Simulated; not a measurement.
The calculation's input:

```
crystal:
  lattice:
    - [2.6783945773, 0.0, 0.0]
    - [0.0, 2.6783945773, 0.0]
    - [0.0, 0.0, 3.8701956607]
  atoms:
    - { symbol: Ti, position: [0.0, 0.0, 0.0] }
    - { symbol: Al, position: [0.5, 0.5, 0.5] }
basis:
  ecutwfc: 520.0
kpoints:
  mp_grid: { grid: [18, 18, 12] }
hamiltonian:
  xc: pbesol
scf:
  occupations: { method: gaussian, width: 0.15 }
output:
  forces: true
  stress: true
  eigenvalues: true
  write_density: true
  write_potential: true
  elf: true
  volumetric_format: npy
```

Run with:

```sh
dft run input.yaml --threads 1 --pin off --max-ram 2048MiB --backend cpu --events-out ev --progress --plain --runs-dir out
```

Below, planes, directions and counts refer to the conventional cell (a = 2.68 Å, b = 2.68 Å, c = 3.87 Å, α = 90.00°, β = 90.00°, γ = 90.00°).

Space group P4/mmm; computed pressure about 20 GPa in this cell; computed without spin polarisation.

The calculation used DFT PBEsol, scalar-relativistic, plane waves, PAW.

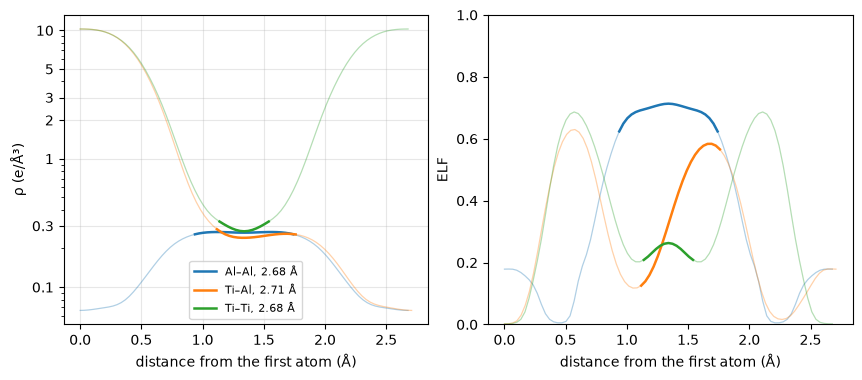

TiAl. Valence pseudo-density and ELF along straight lines between neighbouring atoms. Thin, pale parts lie inside the atomic spheres.

In a PAW calculation such maps are meaningful between the atoms, not at the nuclei.

Q: Compare the contacts.

A: Al–Al (2.68 Å): ρ is about 0.27 e/Å³ halfway; the ELF peaks at about 0.70 between the atoms.
Ti–Al (2.71 Å): the density is about 0.24 e/Å³ at the midpoint; the ELF is about 0.35 at the midpoint.
Ti–Ti (2.68 Å): ρ at the midpoint is about 0.27 e/Å³; the ELF is about 0.25 at the midpoint: no localised pair shows between them.

Run time: the PBEsol single point behind this (2 atoms in its input) needed 5.2 s (wall time) on one thread of Intel Xeon 6975P-C (Granite Rapids), with a peak memory of 0.49 GiB. The host was shared with other jobs. The program was a development build.
